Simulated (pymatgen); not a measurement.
# Diffraction lines of Li₂Si₂O₅

Li₂Si₂O₅, orthorhombic, space group Ccc2 (No. 37), a = 5.807 Å, b = 14.582 Å and c = 4.773 Å. The X-ray powder pattern was calculated from the crystal structure from 0° to 55° for Co Kα radiation (1.7903 Å) (kinematic theory, neutral, spherical atoms, B factors of 1.2 to 1.9 Å²). Lines under 2 % of the strongest are left out. Each line is drawn as a peak 0.22° wide.

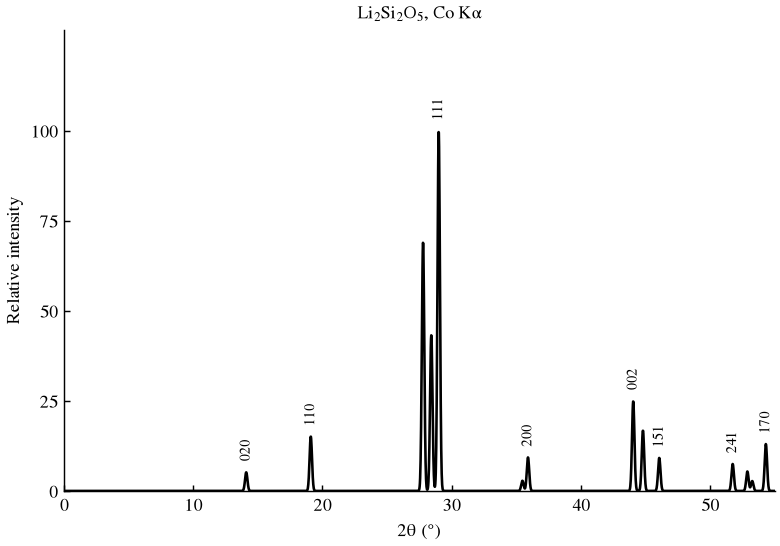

The highest line, (111), stands at 2θ = 29.00° (d = 3.575 Å). The next strongest, (130) at 27.79°, reaches 69 % of it. Four lines reach a fifth of the strongest: (130), (040), (111) and (002). h + k is even for every line, because the cell is C-centred.

The nine strongest lines:

| 2θ (°) | d (Å) | hkl | planes | relative intensity |
| --- | --- | --- | --- | --- |
| 19.10 | 5.395 | 110 | 4 | 15 |
| 27.79 | 3.727 | 130 | 4 | 69 |
| 28.43 | 3.646 | 040 | 2 | 43 |
| 29.00 | 3.575 | 111 | 8 | 100 |
| 35.91 | 2.904 | 200 | 2 | 9 |
| 44.06 | 2.386 | 002 | 2 | 25 |
| 44.81 | 2.348 | 221 | 8 | 17 |
| 46.07 | 2.287 | 151 | 8 | 9 |
| 54.33 | 1.961 | 170 | 4 | 13 |

Run time: 1.4 s on 1 thread of Arm Neoverse V1, shared host (pymatgen, X-ray powder pattern, Li2Si2O5).
